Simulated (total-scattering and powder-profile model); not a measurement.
# SrMgF₄: how vibrations blur the distances

SrMgF₄ in the orthorhombic space group Cmcm; a = 4.077 Å, b = 15.027 Å and c = 5.601 Å (computed by DFT). G(r) was computed for X-rays from the same positions with three strengths of thermal motion, and cut at Q = 27 Å⁻¹.

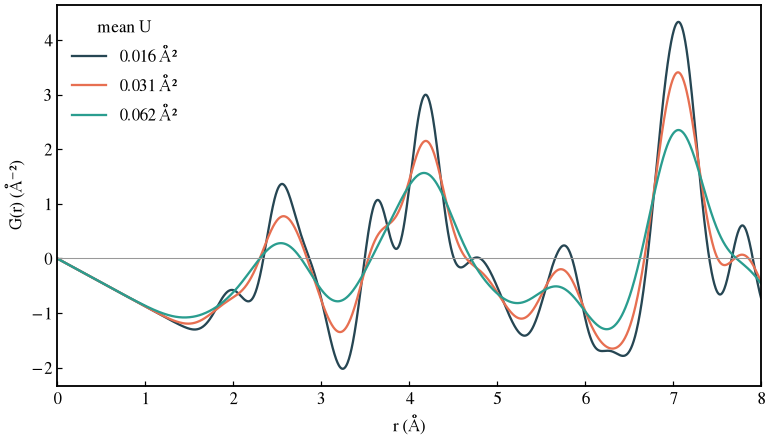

The highest peak shown, at 7.06 Å, sinks from 4.3 to 2.4 Å⁻² as the mean square displacement of the atoms (along one direction) goes from 0.016 to 0.062 Å². A pair's distance spreads by the displacements of both atoms, so its peak has the variance Uᵢ + Uⱼ; the number of pairs, and with it the area, stays. In this model the atoms move independently. Real neighbours move partly together, which keeps the first peaks sharper. The structure is taken as given: this run doesn't tell whether it is the form that the compound takes at room conditions.
